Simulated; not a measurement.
# Which axis? Three views of SnP

SnP in the tetragonal space group I4mm, a = 3.820 Å and c = 5.936 Å. Cell and atoms were relaxed with PBEsol.

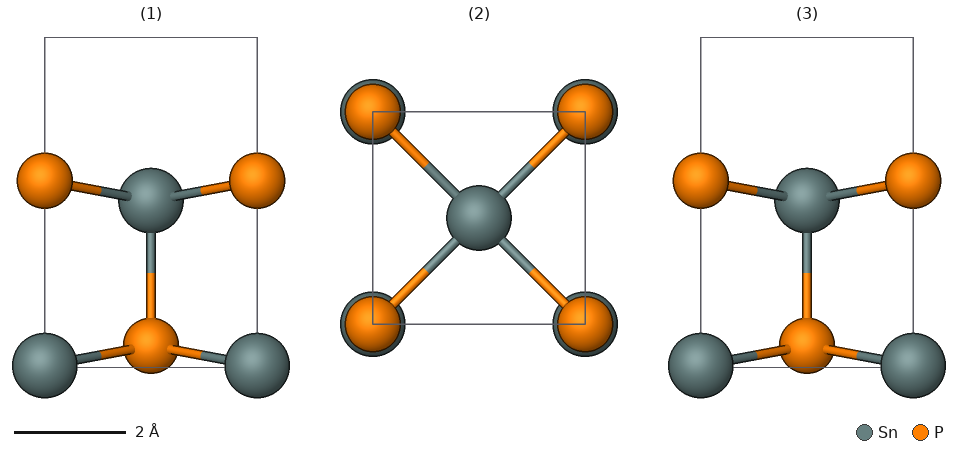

**Which panel looks down c?** Panel (2). Down c the outline of a tetragonal cell is a square, 3.82 Å on a side. The other two show rectangles of 3.82 by 5.94 Å.

Atoms that lie behind one another merge in such a view: the 10 balls drawn show at 6 places down a, 6 places down b and 5 places down c.

The run says nothing on whether this crystal structure is the stable one.

Cost of the run (cell relaxation, PBEsol, SnP, 2 atoms, k-mesh 14×14×14, cutoff 420 eV): 65 s of wall time on 1 thread of Arm Neoverse V2, shared host.
